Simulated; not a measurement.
## BeH2 (Ibam): V_H (site 1), q = 0

Aim: the structure, spin and electronic states of V_H (site 1) in BeH2 (Ibam) with charge 0. The model is a cell of 144 host atoms with 1 H taken out.

Main program and level: unnamed code; plane-wave PAW DFT, PBEsol; relaxation and single points of a defect supercell.

**1. Set-up**

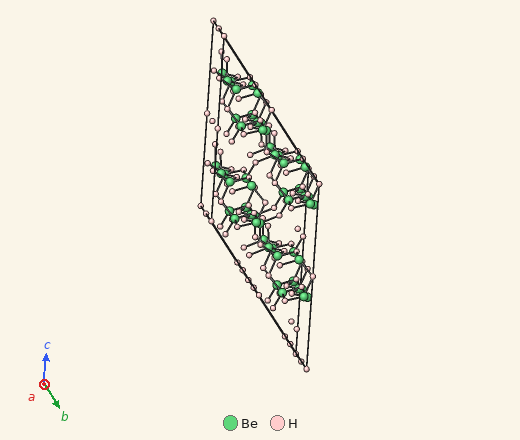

The starting structure, seen slightly off an axis (beryllium green, hydrogen pink). Bonds to atoms that aren't drawn are left out. Some periodic images of atoms are drawn too.

The cell holds 143 atoms: 48 Be and 95 H. Its edges and angles: a = 12.225 Å, b = 12.225 Å, c = 12.225 Å, α = 141.9°, β = 88.5°, γ = 103.9°. It derives from BeH2 (space group Ibam). Nearest the centre at fractional (0.622, 0.447, 0.415): Be75 at 1.43 Å, Be73 at 1.44 Å, H115 at 2.13 Å, H10 at 2.32 Å, H102 at 2.33 Å, H84 at 2.38 Å, H89 at 2.41 Å, H87 at 2.48 Å.

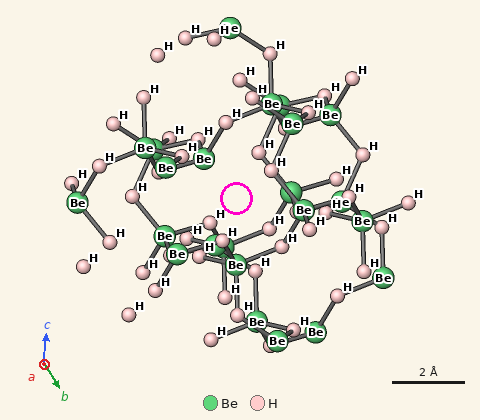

The atoms within 5 Å of the centre. A ring marks the centre wherever it is empty. Bonds to atoms that aren't drawn are left out.

The host's dielectric constants go in as inputs: (3.63, 3.74, 3.59) for the electrons alone, (4.37, 5.16, 5.26) with the ions, from a response run on this crystal (DFPT, PBEsol) at that run's own cell.

The cell's shortest repeat is 8.0 Å.

The total moment is held at 1 μB.

**2. Relaxation, PBEsol**

Each atom starts 0.03 Å or so off its site in a random direction. Forces are taken at the zone centre alone. The electron count is odd, so at least one spin is unpaired; this run locks the moment at 1 μB.

The input, q0_M1.relax_smeared/input.yaml:

```yaml
crystal:
  lattice:
    - [-1.99666308, 4.37867977, 3.76888608]
    - [1.99666308, -4.37867977, 3.76888608]
    - [1.99666308, 4.37867977, -3.76888608]
  atoms:
    - { symbol: Be, position: [0.25, 0.75, 0.5] }
    - { symbol: Be, position: [0.75, 0.25, 0.5] }
    - { symbol: Be, position: [0.1680935, 0.61872527, 0.78681877] }
    - { symbol: Be, position: [0.6680935, 0.88127473, 0.54936823] }
    - { symbol: Be, position: [0.3319065, 0.11872527, 0.45063177] }
    - { symbol: Be, position: [0.8319065, 0.38127473, 0.21318123] }
    - { symbol: H, position: [0.56444467, 0.39463165, 0.65108562] }
    - { symbol: H, position: [0.25645397, 0.08664095, 0.65108562] }
    - { symbol: H, position: [0.75645397, 0.10536835, 0.16981302] }
    - { symbol: H, position: [0.93555533, 0.58664095, 0.83018698] }
    - { symbol: H, position: [0.68027086, 0.24110983, 0.92138069] }
    - { symbol: H, position: [0.18027086, 0.25889017, 0.43916103] }
    - { symbol: H, position: [0.31972914, 0.75889017, 0.07861931] }
    - { symbol: H, position: [0.81972914, 0.74110983, 0.56083897] }
    - { symbol: H, position: [0.06444467, 0.41335905, 0.16981302] }
    - { symbol: H, position: [0.24354603, 0.89463165, 0.83018698] }
    - { symbol: H, position: [0.74354603, 0.91335905, 0.34891438] }
    - { symbol: H, position: [0.43555533, 0.60536835, 0.34891438] }
  supercell: [2, 2, 2]
  defects: [{ vacancy: 87 }]
basis:
  ecutwfc: 420
  xc_grid: 2
hamiltonian:
  xc: pbesol
kpoints:
  mp_grid: { grid: [1, 1, 1] }
magnetization:
  spin_polarized: true
  initial_magnetization: 1
  spin_locking: { lock_magnetization: hard }
scf:
  occupations: { method: fermi_dirac, width: 0.01 }
  max_iter: 100
output:
  forces: true
  charged_corrections: { epsilon: [3.63, 3.74, 3.59], static_epsilon: [4.37, 5.16, 5.26] }
relax:
  f_tol: 0.01
  max_steps: 80
  random_displacement: { amplitude: 0.03, seed: 7 }
checkpoint:
  write: "../q0_M1.relax_smeared.run"
  compress: false
  write_wavefunctions: true
  write_every: 100000
```

Run with:

```bash
> dft run input.yaml --threads 4 --pin off --max-ram 7536MiB --backend cpu --events-out ev --progress --plain --runs-dir out
```

Numbers of over 12 decimals in the logs are rounded to 6 here.

Output:

```text
[... repeated set-up lines and file paths are left out, and long positions are rounded to six places ...]
Engine: dft, x86_64-unknown-linux-gnu
Pseudopotentials: kind: paw
Pseudopotential: Be, paw, valence charge 2, recommended cutoff 420 eV (normal), Be.paw
Pseudopotential: H, paw, valence charge 1, recommended cutoff 420 eV (normal), H.paw
Functional definition: PBEsol
  exchange = pbesol_x
  correlation = pbesol_c
Crystal: 143 atoms, lattice volume = 1054.414 Å³
Basis set: ecut = 420 eV, 20653 PW (Γ), exchange–correlation on 180×180×180 points (8 copies of the dense FFT grid, shifted against one another)
Bands: 239, of which v1, the nominal top of the filled ones, is band 96 counted from 1 (95 counted from 0)
Symmetry: 1 space group operations
k-points: 1
Non-local potential: Be, projectors of the file, l = 0: 2, l = 1: 2, l = 2: 1
Non-local potential: H, projectors of the file, l = 0: 2, l = 1: 1
PAW form: soft (Blöchl's): semilocal exchange-correlation on the pseudo side does not see the compensation charge
PAW frozen core: Be, regenerated for the run's functional, and the local potential with it (the file was generated under x = pbe(κ = 0.804, μ = 0.219515), c = pbe(β = 0.066725))
PAW one-centre angular grid: Be, 110 points (default); XC on 64 Gauss nodes
PAW one-centre angular grid: H, 110 points (default); XC on 64 Gauss nodes
Initial density: superposition of atomic densities (chi_scale 0.1, normalization cell, long waves kept (reshape's long-wave potential 0.02 eV rms))
Starting moments: Σ|m| = 1 μB on 143 of 143 sites
Initial wavefunctions: pseudopotential atomic-orbital guess
Functional: x = pbesol(κ = 0.804, μ = 0.123457), c = pbesol(β = 0.046)
SCF iter   1: F=—  HF=-5847.181222 eV  |F-HF|=—  |Δ(HF+E_count)|=         —  Δρ=4.39e-2 (↑4.32e-2 ↓4.39e-2)  dr2=6.83e1  dr2_m=9.11e-2  M=1.000 μB ∫|m|=1.027 μB  β_m=0.30  ethr=3.10e-3  ⟨swp⟩=8.0  Hψ=3196  notcnv=0  defer=35
preconditioner: auto → Resta (q_TF=auto, 2.052 Å⁻¹)  ε∞=2.6  [insulator: Δε(μ)=1.447 eV  Ē_g=12.354 eV  σ=0.010 eV  W_gap=1.00  n_scr=150 (ndim 8)  ℏωp=15.8 eV  f_vac=0.000  D(μ)=0.00/eV (n_scr^D=0)  ε∞_Penn≈2.6]
spin=Collinear: Resta preconditioning applied to the charge; magnetization (m = ρ↑ − ρ↓) channel mixes plain (no charge-response kernel on spin).
SCF iter   2: F=—  HF=-5835.237338 eV  |F-HF|=—  |Δ(HF+E_count)|=    1.19e1  Δρ=3.05e-2 (↑3.00e-2 ↓3.05e-2)  dr2=3.46e1  dr2_m=5.24e-2  M=1.000 μB ∫|m|=1.024 μB  β_m=0.65  ethr=3.10e-3  ⟨swp⟩=3.0  Hψ=745  notcnv=0  defer=232
SCF iter   3: F=—  HF=-5823.470257 eV  |F-HF|=—  |Δ(HF+E_count)|=    1.18e1  Δρ=2.18e-3 (↑2.18e-3 ↓2.12e-3)  dr2=1.20e-1  dr2_m=3.92e-4  M=1.000 μB ∫|m|=1.061 μB  β_m=0.82  ethr=3.10e-3  ⟨swp⟩=2.0  Hψ=588  notcnv=0  defer=243
SCF iter   4: F=—  HF=-5823.563725 eV  |F-HF|=—  |Δ(HF+E_count)|=   9.35e-2  Δρ=4.49e-4 (↑4.49e-4 ↓4.42e-4)  dr2=1.02e-2  dr2_m=2.44e-5  M=1.000 μB ∫|m|=1.064 μB  β_m=0.91  ethr=6.27e-5  ⟨swp⟩=2.5  Hψ=721  notcnv=0  defer=269
SCF iter   5: F=—  HF=-5823.575379 eV  |F-HF|=—  |Δ(HF+E_count)|=   1.17e-2  Δρ=6.99e-5 (↑6.95e-5 ↓6.99e-5)  dr2=2.67e-4  dr2_m=8.09e-7  M=1.000 μB ∫|m|=1.066 μB  β_m=0.90  ethr=5.33e-6  ⟨swp⟩=2.0  Hψ=418  notcnv=0  defer=269
SCF iter   6: F=—  HF=-5823.575515 eV  |F-HF|=—  |Δ(HF+E_count)|=   1.36e-4  Δρ=1.85e-5 (↑1.85e-5 ↓1.84e-5)  dr2=1.57e-5  dr2_m=8.44e-8  M=1.000 μB ∫|m|=1.066 μB  β_m=0.95  ethr=1.40e-7  ⟨swp⟩=2.0  Hψ=401  notcnv=0  defer=269
SCF iter   7: F=-5823.575543 eV  HF=-5823.575543 eV  |F-HF|=2.80e-7  |Δ(HF+E_count)|=   2.76e-5  Δρ=3.21e-6 (↑3.16e-6 ↓3.21e-6)  dr2=6.18e-7  dr2_m=1.92e-9  M=1.000 μB ∫|m|=1.066 μB  ethr=1.31e-9  ⟨swp⟩=3.0  Hψ=868  notcnv=0
SCF 1 converged in 7 iterations: F = -5823.575543 eV  dr2 = 6.18e-7
  greatest PAW one-centre occupation: 0.385 electrons in one spin orbital (limit 2), on the Be atom at site 74 (counted from 0), in its partial waves of l = 0
relax step   1: F+E_penalty+E_count = -5823.57554329 eV  Δ(F+E_penalty+E_count) = +0.000e0 eV  max|allowed force component| = 7.723e-1 eV/Å  Δτ_max = 0.0000 Å  (7 SCF iters, dr2 threshold 2.50e-6 eV, accepted)
[... the SCF cycles and remarks between the steps are left out from here to the last step ...]
relax step   2: F+E_penalty+E_count = -5824.15795313 eV  Δ(F+E_penalty+E_count) = -5.824e-1 eV  max|allowed force component| = 3.649e-1 eV/Å  Δτ_max = 0.0555 Å  (5 SCF iters, dr2 threshold 3.73e-5 eV, accepted)
relax step   3: F+E_penalty+E_count = -5824.29231858 eV  Δ(F+E_penalty+E_count) = -1.344e-1 eV  max|allowed force component| = 5.605e-2 eV/Å  Δτ_max = 0.1829 Å  (6 SCF iters, dr2 threshold 8.32e-6 eV, accepted)
relax step   4: F+E_penalty+E_count = -5824.29529998 eV  Δ(F+E_penalty+E_count) = -2.981e-3 eV  max|allowed force component| = 3.962e-2 eV/Å  Δτ_max = 0.0228 Å  (6 SCF iters, dr2 threshold 1.96e-7 eV, accepted)
SCF iter   1: F=—  HF=-5824.295906 eV  |F-HF|=—  |Δ(HF+E_count)|=         —  Δρ=1.62e-4 (↑1.60e-4 ↓1.62e-4)  dr2=6.73e-4  dr2_m=8.47e-6  M=1.000 μB ∫|m|=1.069 μB  β_m=0.30  ethr=4.27e-6  ⟨swp⟩=5.0  Hψ=987  notcnv=0  defer=276
SCF iter   2: F=—  HF=-5824.295826 eV  |F-HF|=—  |Δ(HF+E_count)|=   7.96e-5  Δρ=1.15e-4 (↑1.13e-4 ↓1.15e-4)  dr2=3.30e-4  dr2_m=4.85e-6  M=1.000 μB ∫|m|=1.069 μB  β_m=0.65  ethr=3.52e-7  ⟨swp⟩=1.0  Hψ=550  notcnv=0  defer=276
SCF iter   3: F=—  HF=-5824.295766 eV  |F-HF|=—  |Δ(HF+E_count)|=   6.02e-5  Δρ=6.28e-6 (↑6.28e-6 ↓4.97e-6)  dr2=1.11e-6  dr2_m=9.64e-8  M=1.000 μB ∫|m|=1.069 μB  β_m=0.71  ethr=1.73e-7  ⟨swp⟩=2.0  Hψ=368  notcnv=0  defer=276
SCF iter   4: F=—  HF=-5824.295671 eV  |F-HF|=—  |Δ(HF+E_count)|=   9.51e-5  Δρ=1.92e-6 (↑1.92e-6 ↓1.39e-6)  dr2=9.48e-8  dr2_m=8.36e-9  M=1.000 μB ∫|m|=1.069 μB  β_m=0.85  ethr=5.24e-11  ⟨swp⟩=4.0  Hψ=961  notcnv=0
SCF iter   5: F=-5824.295671 eV  HF=-5824.295671 eV  |F-HF|=3.20e-9  |Δ(HF+E_count)|=   5.88e-8  Δρ=2.79e-7 (↑2.66e-7 ↓2.79e-7)  dr2=3.28e-9  dr2_m=1.89e-10  M=1.000 μB ∫|m|=1.069 μB  ethr=4.96e-11  ⟨swp⟩=1.5  Hψ=868  notcnv=0
SCF 5 converged in 5 iterations: F = -5824.295671 eV  dr2 = 3.28e-9
relax step   5: F+E_penalty+E_count = -5824.29567066 eV  Δ(F+E_penalty+E_count) = -3.707e-4 eV  max|allowed force component| = 6.499e-3 eV/Å  Δτ_max = 0.0101 Å  (5 SCF iters, accepted)
NSCF: frozen V_eff on 1 k-points
the band table was solved once a step of the walk had ended and its energy, with any forces and stress, was formed, with the checks that follow a solve (2543 applications of the Hamiltonian). They found nothing against the state; [...]
SCF converged after 5 iterations
Magnetization: 1.0000 μB (96.0000 up, 95.0000 down)
Absolute magnetization: 1.0698 μB (∫|ρ↑−ρ↓|, with the PAW one-centre terms)
Spin contamination: 0.0024 ħ² per cell (⟨S²⟩ above its minimum at these occupations)
Per-site moments (μB) at R_I (Å): [(4.500851628974617e-5, 0.591019), (-6.764497444557502e-5, 0.590982), (3.002012536952579e-6, 0.585587), [... 140 left out ...]
Free energy (F): -5824.295671 eV
Harris-Foulkes:  -5824.295671 eV  (|F-HF|=3.20e-9)
Internal energy: -5824.295671 eV  (E = F + TS)
E sigma→0 (E₀):  -5824.295671 eV
Fermi energy:    2.085016 (↑ 2.664929, ↓ 0.917384) eV
--- Per-component energies (eV) ---
  E_band       = -663.984949
  E_kinetic    = 2274.317369
  E_local      = -2065.304906  (includes V_loc(G=0)·N_el)
  E_nonlocal   = 368.794797
  E_hartree    = 475.220289
  E_xc         = -1759.532856
  E_vxc        = -2063.336140  (∫ρ·V_xc dr)
  E_paw        = -2796.842366  (= ΣΔE_a)
  E_vpaw       = -128.772194  (= ΣTr[D̂ρ^β])
  E_aug_tail   = -0.124353  (compensation charges beyond the density's cutoff)
  E_ewald      = -2321.281147
  E_core_change = 0.457504  (= ΣΔE_core)
  E_smearing   = -0.000000  (= −TS)
  E_closure    = -0.000000  (closes the sum)
  Σ components = -5824.295671   (vs F -5824.295671, Δ=0.00e0)
--- Forces (eV/Å), atoms counted from 1 ---
  atom   1  Be    -0.00046604     0.00061688     0.00065673
  atom   2  Be    -0.00050975    -0.00211715    -0.00015914
  [... 7 atoms left out ...]
  atom  10  H     -0.00020344     0.00158446     0.00083285
  [... 62 atoms left out ...]
  atom  73  Be    -0.00258058     0.00162360     0.00649925
  [... 1 atom left out ...]
  atom  75  Be    -0.00195647    -0.00140039     0.00034805
  [... 8 atoms left out ...]
  atom  84  H      0.00106807    -0.00158382     0.00027782
  [... 2 atoms left out ...]
  atom  87  H      0.00225980     0.00011009    -0.00341764
  [... 1 atom left out ...]
  atom  89  H     -0.00004561     0.00093920    -0.00051142
  [... 12 atoms left out ...]
  atom 102  H      0.00105405     0.00022449     0.00131317
  [... 12 atoms left out ...]
  atom 115  H      0.00054370    -0.00017507    -0.00109262
  [... 21 atoms left out ...]
  atom 137  H      0.00011228    -0.00025953    -0.00050990
  [... 5 atoms left out ...]
  atom 143  H     -0.00040845     0.00060781    -0.00061729
  max |Σ_I F_I| component: 1.13e-5 eV/Å
--- Band table (eV) ---
  k-point 0 ↑: bands = ["-8.1269", "-7.2875", "-7.2852", "-7.2701", [... 231 left out ...] "12.5194", "12.5235", "12.8627", "12.9692"]
  k-point 0 ↓: bands = ["-8.1139", "-7.2832", "-7.2780", "-7.2629", [... 231 left out ...] "12.5375", "12.5787", "12.8770", "12.9888"]
--- Relaxed structure (5 steps of the walk, 5 accepted, 0 SCFs on fresh bases) ---
  F+E_penalty+E_count = -5824.29567066 eV   max|allowed force component| = 6.499e-3 eV/Å
  atoms:
    - { symbol: Be, position: [0.125518, 0.375304, 0.250960] }
    - { symbol: Be, position: [0.376439, 0.126285, 0.251784] }
    [... 7 atoms left out ...]
    - { symbol: H, position: [0.470017, 0.292212, 0.417380] }
    [... 62 atoms left out ...]
    - { symbol: Be, position: [0.621724, 0.367754, 0.241216] }
    [... 1 atom left out ...]
    - { symbol: Be, position: [0.582574, 0.303119, 0.384560] }
    [... 8 atoms left out ...]
    - { symbol: H, position: [0.591800, 0.127784, 0.216294] }
    [... 2 atoms left out ...]
    - { symbol: H, position: [0.530472, 0.205755, 0.073136] }
    [... 1 atom left out ...]
    - { symbol: H, position: [0.717451, 0.301048, 0.180447] }
    [... 12 atoms left out ...]
    - { symbol: H, position: [0.670565, 0.396880, 0.534608] }
    [... 12 atoms left out ...]
    - { symbol: H, position: [0.631775, 0.544553, 0.330536] }
    [... 21 atoms left out ...]
    - { symbol: H, position: [0.593099, 0.634613, 0.719633] }
    [... 5 atoms left out ...]
    - { symbol: H, position: [0.718474, 0.804554, 0.677262] }
```

Elapsed: 30 s, on 4 threads of Intel Xeon 6975P-C (Granite Rapids), shared host; peak memory 2.1 GiB; 1.8 min of CPU time.

The steps of the relaxation:

| step | energy less that of the first step (eV) | largest force component (eV/Å) |
| --- | --- | --- |
| 1 | 0.0000 | 0.7723 |
| 2 | -0.5824 | 0.3649 |
| 3 | -0.7168 | 0.0560 |
| 4 | -0.7198 | 0.0396 |
| 5 | -0.7201 | 0.0065 |

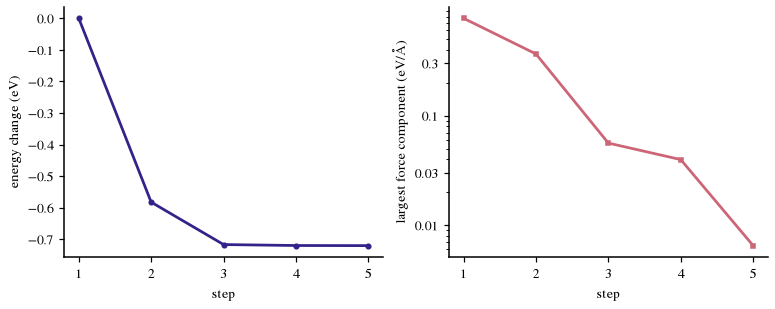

Energy and largest force along the relaxation.

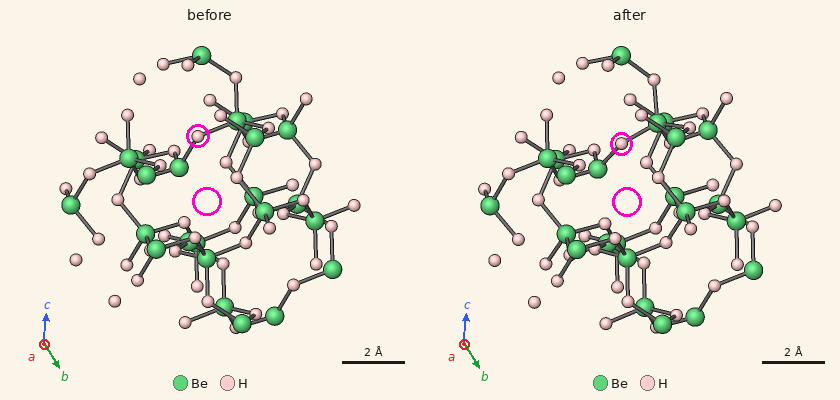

Before and after: the atoms that start within 5 Å of the centre. H102, which moves most, is ringed if it is among them. A ring with no atom in it marks the empty centre. Bonds to atoms that aren't drawn are left out.

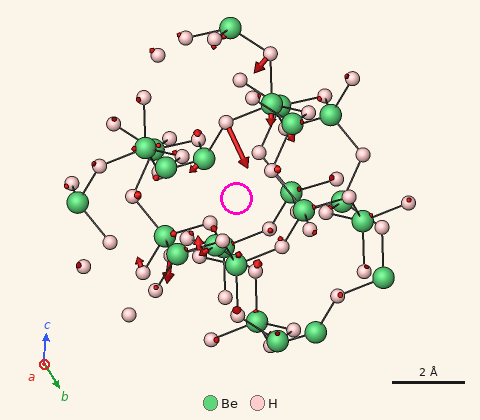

Displacements in the relaxation from the typed sites near the centre, exaggerated; the longest in the cell stands for 0.27 Å. A ring marks the centre wherever it is empty. Bonds to atoms that aren't drawn are left out.

The atoms that moved most (Å, from the sites as typed, ahead of the random displacement):

| atom | dx | dy | dz | length |
| --- | --- | --- | --- | --- |
| H102 | 0.008 | -0.101 | 0.247 | 0.267 |
| H87 | -0.044 | -0.111 | 0.068 | 0.137 |
| H133 | -0.085 | -0.077 | 0.017 | 0.116 |
| H89 | 0.018 | 0.063 | -0.061 | 0.090 |
| Be130 | -0.032 | -0.044 | 0.059 | 0.080 |
| Be73 | -0.051 | -0.043 | -0.014 | 0.068 |
| Be75 | -0.055 | -0.036 | 0.008 | 0.066 |
| H115 | 0.010 | 0.064 | -0.002 | 0.064 |

The largest force component ends at 0.0065 eV/Å, within the tolerance of 0.01 eV/Å. The energy fell by 0.72 eV, counted from the randomly displaced start.

The atoms nearest to the centre after the run:

| atom | distance (Å) |
| --- | --- |
| Be75 | 1.430 |
| Be73 | 1.487 |
| H115 | 2.087 |
| H102 | 2.124 |
| H10 | 2.331 |
| H89 | 2.356 |
| H84 | 2.393 |
| H137 | 2.476 |

(Continued in part 2 of 2.)

[Logs are printed without paths, hosts, clocks, repeated set-up lines and the standing remarks that a program may print on its own settings, such as how far it seeks lower states.]

[Hosts, paths, dates, database ids (printed as entryN), source tags and the programs' standing remarks are cut or masked in the printed files.]

[A defect's name tells the site on which it was built; relaxed atoms can leave that site.]

[For some hosts the program warned that the k-mesh of the response run may be too coarse for force constants and the static dielectric constant; such warnings are not shown here.]
